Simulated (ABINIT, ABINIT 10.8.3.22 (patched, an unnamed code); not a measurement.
**CsCaH3 (Pm-3m): G0W0 on several meshes in ABINIT**

Aim: the GW shift of CsCaH3 (Pm-3m) against the k mesh.

Method: LDA and many-body steps on it, plane waves, in ABINIT 10.8.3.22 (patched build).

## (1) The starting structure

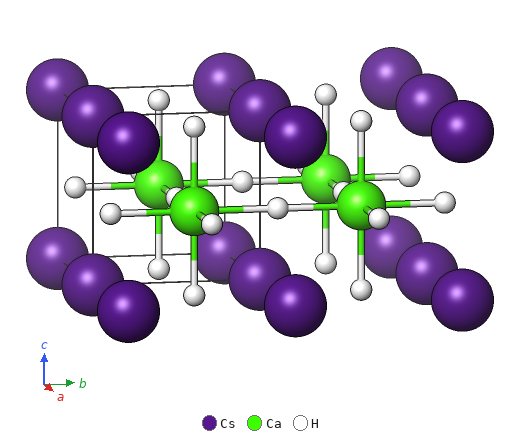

Start, viewed slightly off an axis; caesium purple, calcium green, hydrogen white. 2×2×1 cells are drawn. Some periodic images of atoms are drawn too.

The cell and positions are those that the Materials Project relaxed with its own functionals (PBE, PBE+U or r2SCAN), kept fixed. Spin-orbit coupling is left out unless a step names it.

## (2) Empty states on the mesh, 2×2×2 mesh, 187 bands

This step: ABINIT 10.8.3.22 (patched build); DFT, LDA, plane waves, norm-conserving pseudopotentials.

The sums over transitions need many empty states on a uniform mesh; this step solves for them.

run.abi reads:

```
acell 3*1.0 Angstrom
rprim 
  4.621186000000 0.000000000000 0.000000000000
  0.000000000000 4.621186000000 0.000000000000
  0.000000000000 0.000000000000 4.621186000000
ntypat 3
znucl 55 20 1
natom 5
typat 1 2 3 3 3
xred 
  0.000000000000 0.000000000000 0.000000000000
  0.500000000000 0.500000000000 0.500000000000
  0.500000000000 0.000000000000 0.500000000000
  0.000000000000 0.500000000000 0.500000000000
  0.500000000000 0.500000000000 0.000000000000
pp_dirpath "pseudos"
pseudos "Cs.upf, Ca.upf, H.upf"
ecut 31
ngkpt 2 2 2
nshiftk 1
shiftk 0 0 0
kptopt 1
chksymbreak 0
iscf -2
irdden 1
istwfk *1
nband 187
nbdbuf 16
tolwfr 1e-09
nstep 60
prtvol 0
indata_prefix "in"
outdata_prefix "out"
tmpdata_prefix "tmp"
```

Launch:

```bash
$ abinit run.abi > log
```

Numbers of over 12 decimals in the logs are rounded to 6 here.

Log:

```text
.Version 10.8.3.22 of ABINIT. v10.8.2 released Aug 2026.

 Symmetries : space group Pm -3 m (#221); Bravais cP (primitive cubic)
[... echo of the input left out ...]
== DATASET  1 ==================================================================
-   mpi_nproc: 1, omp_nthreads: -1 (-1 if OMP is not activated)

--- !DatasetInfo
iteration_state: {dtset: 1, }
dimensions: {natom: 5, nkpt: 4, mband: 187, nsppol: 1, nspinor: 1, nspden: 1, mpw: 5520, }
cutoff_energies: {ecut:  31.0, pawecutdg:  -1.0, }
[...]
2.61526    2.63689    2.63689    2.63689    2.67934    2.67934    2.67934    2.70946
   2.70946    2.70946    2.71934    2.72122    2.72122    2.76267    2.76267    2.76267
   2.79721    2.79722    2.81691
 prteigrs : prtvol=0 or 1, do not print more k-points.

== END DATASET(S) ==============================================================
================================================================================

 -outvars: echo values of variables after computation  --------
            nband         187
             nkpt           4
          spgroup         221
 [... the other variables as echoed above ...]

 Calculation completed.
```

Run time: 2.3 min. Hardware: 1 MPI rank of Arm Neoverse V1, shared host; peak memory 0.15 GiB.

Numbers from this step:

```
gap                                                           : 2.810 eV
k of the valence top                                          : 0.5, 0.5, 0
k of the conduction bottom                                    : 0.5, 0.5, 0
least direct gap                                              : 2.810 eV
k points computed                                             : 4
lowest point of the top converged band, above the valence top : 70.3599 eV
```

On this mesh the gap is 2.810 eV.

The density comes from a self-consistent run that is not shown.

## (3) Screening, 2×2×2 mesh, 76 bands, screening to 114.3 eV

The RPA dielectric matrix is built and inverted for each q.

This step: RPA screening on LDA, plane waves, norm-conserving pseudopotentials.

run.abi, as its differences from that of step 2:

```diff
@@ -23,10 +23,11 @@
 chksymbreak 0
-iscf -2
-irdden 1
 istwfk *1
-nband 187
-nbdbuf 16
-tolwfr 1e-09
-nstep 60
-prtvol 0
+occopt 1
+irdwfk 1
+optdriver 3
+nband 76
+ecuteps 4.2
+inclvkb 2
+awtr 1
+symchi 1
 indata_prefix "in"
```

Launch:

```bash
$ abinit run.abi > log
```

Log:

```text
.Version 10.8.3.22 of ABINIT. v10.8.2 released Aug 2026.

 Symmetries : space group Pm -3 m (#221); Bravais cP (primitive cubic)
[... echo of the input left out ...]
== DATASET  1 ==================================================================
-   mpi_nproc: 1, omp_nthreads: -1 (-1 if OMP is not activated)

--- !DatasetInfo
iteration_state: {dtset: 1, }
dimensions: {natom: 5, nkpt: 4, mband: 76, nsppol: 1, nspinor: 1, nspden: 1, mpw: 5520, }
cutoff_energies: {ecut:  31.0, pawecutdg:  -1.0, }
electrons: {nelect:   2.20000000E+01, charge:   0.00000000E+00, occopt:   1.00000000E+00, tsmear:   1.00000000E-02, }

 SCREENING: Calculation of the susceptibility and dielectric matrices

 Based on a program developped by R.W. Godby, V. Olevano, G. Onida, and L. Reining.
 Incorporated in ABINIT by V. Olevano, G.-M. Rignanese, and M. Torrent.
.Using double precision arithmetic ; gwpc =  8

[... cell and pseudopotentials left out ...]
--------------------------------------------------------------------------------

 ==== K-mesh for the wavefunctions ====
 Number of points in the irreducible wedge :     4
[... list of points left out ...]
 Together with 48 symmetry operations and time-reversal symmetry
 yields     8 points in the full Brillouin Zone.

 ==== Q-mesh for the screening function ====
 Number of points in the irreducible wedge :     4
[... list of points left out ...]
 Together with 48 symmetry operations and time-reversal symmetry
 yields     8 points in the full Brillouin Zone.

 setmesh: FFT mesh size selected  =    30x   30x   30
          total number of points  =        27000

 vcoul_init : cutoff-mode = AUXILIARY_FUNCTION
 q-points for optical limit:   1
     1)      0.000010    0.000020    0.000030

- screening: taking advantage of time-reversal symmetry
- Maximum band index for partially occupied states nbvw = 11
- Remaining bands to be divided among processors   nbcw = 65
- Number of bands treated by each node ~65

 Number of electrons calculated from density =   22.0000; Expected =   22.0000
 average of density, n =  0.033034
 r_s =    1.9334
 omega_plasma =   17.5323 [eV]

 calculating chi0 at frequencies [eV] :
  1    0.000000E+00    0.000000E+00
  2    0.000000E+00    1.753228E+01

--------------------------------------------------------------------------------
  q-point number  1        q = ( 0.000000, 0.000000, 0.000000) [r.l.u.]
--------------------------------------------------------------------------------
[... chi0 elements left out ...]
 For q-point:  0.000010 0.000020 0.000030
  dielectric constant =   4.3346
  dielectric constant without local fields =   4.8923

  Average fulfillment of the sum rule on Im[epsilon] for q-point    1 :     65.34  [%]
[... wings left out ...]
  q-point number  2        q = ( 0.500000, 0.000000, 0.000000) [r.l.u.]
--------------------------------------------------------------------------------
[... chi0 elements left out ...]
  Average fulfillment of the sum rule on Im[epsilon] for q-point    2 :     74.71  [%]

 [... 2 further q-points ...]
```

It took 17 s on 1 MPI rank; peak memory 0.27 GiB.

Numbers from this step:

```
ε∞ with local fields, on this mesh, along the program's q direction : 4.335
the same without local fields                                       : 4.892
plasma frequency                                                    : 17.53 eV
plane waves in the screening matrix                                 : 257
```

Local fields lower ε∞ by 11 %. On a Γ-centred mesh this coarse the value itself is usually too large, while a short band sum pulls it down.

## (4) 2×2×2

The self-energy is evaluated for the states that the input lists, and the levels follow from it, in one-shot runs by the linearised quasiparticle equation.

This step: G0W0 on LDA, plane waves, norm-conserving pseudopotentials.

run.abi, as its differences from that of step 3:

```diff
@@ -26,8 +26,17 @@
 irdwfk 1
-optdriver 3
+optdriver 4
 nband 76
+gwcalctyp 0
+ecutsigx 31
+symsigma 1
+nkptgw 2
+kptgw 
+  0.5000000000 0.5000000000 0.0000000000
+  0.0000000000 0.0000000000 0.0000000000
+bdgw 
+  10 14
+  10 14
 ecuteps 4.2
-inclvkb 2
-awtr 1
-symchi 1
+irdscr 1
+ppmodel 1
 indata_prefix "in"
```

Launch:

```bash
$ abinit run.abi > log
```

Log:

```text
.Version 10.8.3.22 of ABINIT. v10.8.2 released Aug 2026.

 Symmetries : space group Pm -3 m (#221); Bravais cP (primitive cubic)
[... echo of the input left out ...]
== DATASET  1 ==================================================================
-   mpi_nproc: 1, omp_nthreads: -1 (-1 if OMP is not activated)

--- !DatasetInfo
iteration_state: {dtset: 1, }
dimensions: {natom: 5, nkpt: 4, mband: 76, nsppol: 1, nspinor: 1, nspden: 1, mpw: 5520, }
cutoff_energies: {ecut:  31.0, pawecutdg:  -1.0, }
electrons: {nelect:   2.20000000E+01, charge:   0.00000000E+00, occopt:   1.00000000E+00, tsmear:   1.00000000E-02, }

 SIGMA: Calculation of the GW corrections

 Based on a program developped by R.W. Godby, V. Olevano, G. Onida, and L. Reining.
 Incorporated in ABINIT by V. Olevano, G.-M. Rignanese, and M. Torrent.
.Using double precision arithmetic ; gwpc =  8

[... cell and pseudopotentials left out ...]
--------------------------------------------------------------------------------

 ==== K-mesh for the wavefunctions ====
 Number of points in the irreducible wedge :     4
[... list of points left out ...]
 Together with 48 symmetry operations and time-reversal symmetry
 yields     8 points in the full Brillouin Zone.

 ==== Q-mesh for screening function ====
 Number of points in the irreducible wedge :     4
[... list of points left out ...]
 Together with 48 symmetry operations and time-reversal symmetry
 yields     8 points in the full Brillouin Zone.

 vcoul_init : cutoff-mode = AUXILIARY_FUNCTION
 q-points for optical limit:   1
     1)      0.000010    0.000020    0.000030
 setmesh: FFT mesh size selected  =    45x   45x   45
          total number of points  =        91125

 Number of electrons calculated from density =   22.0000; Expected =   22.0000
 average of density, n =  0.033034
 r_s =    1.9334
 omega_plasma =   17.5323 [eV]

 === KS Band Gaps ===
  >>>> For spin  1
   Minimum direct gap =   2.8099 [eV], located at k-point      :   0.5000  0.5000  0.0000
   Fundamental gap    =   2.8099 [eV], Top of valence bands at :   0.5000  0.5000  0.0000
                                       Bottom of conduction at :   0.5000  0.5000  0.0000
 SIGMA fundamental parameters:
 PLASMON POLE MODEL  1
 number of plane-waves for SigmaX                 5449
 number of plane-waves for SigmaC and W            257
 number of plane-waves for wavefunctions          5449
 number of bands                                    76
 number of independent spin polarizations            1
 number of spinorial components                      1
 number of k-points in IBZ                           4
 number of q-points in IBZ                           4
 number of symmetry operations                      48
 number of k-points in BZ                            8
 number of q-points in BZ                            8
 number of frequencies for dSigma/dE                 9
 frequency step for dSigma/dE [eV]                0.25
 number of omega for Sigma on real axis              0
 max omega for Sigma on real axis  [eV]           0.00
 zcut for avoiding poles [eV]                     0.10

 EPSILON^-1 parameters (SCR file):
 dimension of the eps^-1 matrix on file            257
 dimension of the eps^-1 matrix used               257
 number of plane-waves for wavefunctions          5449
 number of bands                                    76
 number of q-points in IBZ                           4
 number of frequencies                               2
 number of real frequencies                          1
 number of imag frequencies                          1

 matrix elements of self-energy operator (all in [eV])

 Perturbative Calculation

--- !SelfEnergy_ee
iteration_state: {dtset: 1, }
kpoint     : [   0.500,    0.500,    0.000, ]
spin       : 1
KS_gap     :    2.810
QP_gap     :    5.088
Delta_QP_KS:    2.278
data: !SigmaeeData |
     Band     E0 <VxcDFT>   SigX SigC(E0)      Z dSigC/dE  Sig(E)    E-E0       E
       10   1.393 -10.765 -14.152   2.174   0.781  -0.281 -11.712  -0.947   0.447
       11   1.393 -10.765 -14.152   2.174   0.781  -0.281 -11.712  -0.947   0.447
       12   4.203  -8.802  -3.896  -3.282   0.820  -0.219  -7.470   1.332   5.535
       13   5.627 -10.663  -4.769  -3.633   0.809  -0.236  -8.833   1.830   7.456
       14   5.627 -10.663  -4.769  -3.633   0.809  -0.236  -8.833   1.830   7.456

--- !SelfEnergy_ee
iteration_state: {dtset: 1, }
kpoint     : [   0.000,    0.000,    0.000, ]
spin       : 1
KS_gap     :    6.031
QP_gap     :    9.145
Delta_QP_KS:    3.114
data: !SigmaeeData |
     Band     E0 <VxcDFT>   SigX SigC(E0)      Z dSigC/dE  Sig(E)    E-E0       E
       10   0.726 -10.488 -13.531   2.082   0.777  -0.288 -11.234  -0.746  -0.020
       11   0.726 -10.488 -13.531   2.082   0.777  -0.288 -11.234  -0.746  -0.020
       12   6.757 -12.781  -5.761  -4.046   0.796  -0.256 -10.413   2.368   9.125
       13   6.757 -12.781  -5.761  -4.046   0.796  -0.256 -10.413   2.368   9.125
       14   6.757 -12.781  -5.761  -4.046   0.796  -0.256 -10.413   2.368   9.125

== END DATASET(S) ==============================================================
================================================================================

 -outvars: echo values of variables after computation  --------
           etotal      0.0000000000E+00
            nband          76
             nkpt           4
          spgroup         221
 [... the other variables as echoed above ...]

 Calculation completed.
```

It took 16 s on 1 MPI rank; peak memory 0.26 GiB.

This step gave:

```yaml
g0w0_gap_on_the_points_computed: 5.088 eV
starting_gap_on_the_mesh: 2.810 eV
k_of_the_valence_top: 0.5, 0.5, 0
k_of_the_conduction_bottom: 0.5, 0.5, 0
z_at_the_valence_top: 0.781
z_at_the_conduction_bottom: 0.82
least_direct_g0w0_gap_on_the_computed_points: 5.088 eV
```

The gap on the mesh goes from 2.81 eV to 5.09 eV, a correction of +2.28 eV.

## (5) Empty states on the mesh, 4×4×4 mesh, 82 bands

This step: DFT, LDA, plane waves, norm-conserving pseudopotentials.

run.abi, as its differences from that of step 4:

```diff
@@ -18,3 +18,3 @@
 ecut 31
-ngkpt 2 2 2
+ngkpt 4 4 4
 nshiftk 1
@@ -23,20 +23,10 @@
 chksymbreak 0
+iscf -2
+irdden 1
 istwfk *1
-occopt 1
-irdwfk 1
-optdriver 4
-nband 76
-gwcalctyp 0
-ecutsigx 31
-symsigma 1
-nkptgw 2
-kptgw 
-  0.5000000000 0.5000000000 0.0000000000
-  0.0000000000 0.0000000000 0.0000000000
-bdgw 
-  10 14
-  10 14
-ecuteps 4.2
-irdscr 1
-ppmodel 1
+nband 82
+nbdbuf 6
+tolwfr 1e-09
+nstep 60
+prtvol 0
 indata_prefix "in"
```

Launch:

```bash
$ abinit run.abi > log
```

Log:

```text
.Version 10.8.3.22 of ABINIT. v10.8.2 released Aug 2026.

 Symmetries : space group Pm -3 m (#221); Bravais cP (primitive cubic)
[... echo of the input left out ...]
== DATASET  1 ==================================================================
-   mpi_nproc: 1, omp_nthreads: -1 (-1 if OMP is not activated)

--- !DatasetInfo
iteration_state: {dtset: 1, }
dimensions: {natom: 5, nkpt: 10, mband: 82, nsppol: 1, nspinor: 1, nspden: 1, mpw: 5520, }
cutoff_energies: {ecut:  31.0, pawecutdg:  -1.0, }
[...]
1.19941    1.19941    1.20418    1.20418    1.22215    1.22684    1.22684    1.22684
   1.26627    1.37085    1.42396    1.42396    1.42396    1.42733    1.42733    1.42734
   1.43358    1.43676
 prteigrs : prtvol=0 or 1, do not print more k-points.

== END DATASET(S) ==============================================================
================================================================================

 -outvars: echo values of variables after computation  --------
            nband          82
             nkpt          10
          spgroup         221
 [... the other variables as echoed above ...]

 Calculation completed.
```

Elapsed: 2.1 min, on 1 MPI rank; peak memory 0.14 GiB.

This step gave:

| Quantity | Value |
| --- | --- |
| gap | 2.810 eV |
| k of the valence top | 0.5, 0.5, 0 |
| k of the conduction bottom | 0.5, 0.5, 0 |
| least direct gap | 2.810 eV |
| k points computed | 10 |
| lowest point of the top converged band, above the valence top | 35.36 eV |

On this mesh the gap is 2.810 eV.

## (6) Screening, 4×4×4 mesh, 76 bands, screening to 114.3 eV

This step: RPA screening on LDA, plane waves, norm-conserving pseudopotentials.

run.abi, as its differences from that of step 5:

```diff
@@ -23,10 +23,11 @@
 chksymbreak 0
-iscf -2
-irdden 1
 istwfk *1
-nband 82
-nbdbuf 6
-tolwfr 1e-09
-nstep 60
-prtvol 0
+occopt 1
+irdwfk 1
+optdriver 3
+nband 76
+ecuteps 4.2
+inclvkb 2
+awtr 1
+symchi 1
 indata_prefix "in"
```

Launch:

```bash
$ abinit run.abi > log
```

Log:

```text
.Version 10.8.3.22 of ABINIT. v10.8.2 released Aug 2026.

 Symmetries : space group Pm -3 m (#221); Bravais cP (primitive cubic)
[... echo of the input left out ...]
== DATASET  1 ==================================================================
-   mpi_nproc: 1, omp_nthreads: -1 (-1 if OMP is not activated)

--- !DatasetInfo
iteration_state: {dtset: 1, }
dimensions: {natom: 5, nkpt: 10, mband: 76, nsppol: 1, nspinor: 1, nspden: 1, mpw: 5520, }
cutoff_energies: {ecut:  31.0, pawecutdg:  -1.0, }
electrons: {nelect:   2.20000000E+01, charge:   0.00000000E+00, occopt:   1.00000000E+00, tsmear:   1.00000000E-02, }

 SCREENING: Calculation of the susceptibility and dielectric matrices

 Based on a program developped by R.W. Godby, V. Olevano, G. Onida, and L. Reining.
 Incorporated in ABINIT by V. Olevano, G.-M. Rignanese, and M. Torrent.
.Using double precision arithmetic ; gwpc =  8

[... cell and pseudopotentials left out ...]
--------------------------------------------------------------------------------

 ==== K-mesh for the wavefunctions ====
 Number of points in the irreducible wedge :    10
[... list of points left out ...]
 Together with 48 symmetry operations and time-reversal symmetry
 yields    64 points in the full Brillouin Zone.

 ==== Q-mesh for the screening function ====
 Number of points in the irreducible wedge :    10
[... list of points left out ...]
 Together with 48 symmetry operations and time-reversal symmetry
 yields    64 points in the full Brillouin Zone.

 setmesh: FFT mesh size selected  =    30x   30x   30
          total number of points  =        27000

 vcoul_init : cutoff-mode = AUXILIARY_FUNCTION
 q-points for optical limit:   1
     1)      0.000010    0.000020    0.000030

- screening: taking advantage of time-reversal symmetry
- Maximum band index for partially occupied states nbvw = 11
- Remaining bands to be divided among processors   nbcw = 65
- Number of bands treated by each node ~65

 Number of electrons calculated from density =   22.0000; Expected =   22.0000
 average of density, n =  0.033034
 r_s =    1.9334
 omega_plasma =   17.5323 [eV]

 calculating chi0 at frequencies [eV] :
  1    0.000000E+00    0.000000E+00
  2    0.000000E+00    1.753228E+01

--------------------------------------------------------------------------------
  q-point number  1        q = ( 0.000000, 0.000000, 0.000000) [r.l.u.]
--------------------------------------------------------------------------------
[... chi0 elements left out ...]
 For q-point:  0.000010 0.000020 0.000030
  dielectric constant =   3.4078
  dielectric constant without local fields =   3.8759

  Average fulfillment of the sum rule on Im[epsilon] for q-point    1 :     65.38  [%]
[... wings left out ...]
  q-point number  2        q = ( 0.250000, 0.000000, 0.000000) [r.l.u.]
--------------------------------------------------------------------------------
[... chi0 elements left out ...]
  Average fulfillment of the sum rule on Im[epsilon] for q-point    2 :     80.95  [%]

 [... 8 further q-points ...]
```

Wall time 1.9 min (1 MPI rank); peak memory 0.5 GiB.

Numbers from this step:

* ε∞ with local fields, on this mesh, along the program's q direction: 3.408
* the same without local fields: 3.876
* plasma frequency: 17.53 eV
* plane waves in the screening matrix: 257

(Continued in part 2 of 2.)

[Paths, hosts, dates, memory and timing lines, banners, echoed tables and standing remarks are left out of the program output.]

[Logs are printed without paths, hosts, clocks, repeated set-up lines and the standing remarks that a program may print on its own settings, such as how far it seeks lower states.]

[Runs of the session that timed out or met a known fault of the program may be left out.]

[Hosts, paths, dates, database ids (printed as entryN), source tags and the programs' standing remarks are cut or masked in the printed files.]

[G0W0 gaps are taken among the corrected bands and points alone; a level outside them can change the order at an edge.]

[Where the unnamed code stands beside ABINIT at settings called matched, ABINIT's density can come from a denser mesh and the files from another edition; pairs whose starting gaps differed by over 0.03 eV were left out, so agreement reads better than it is.]
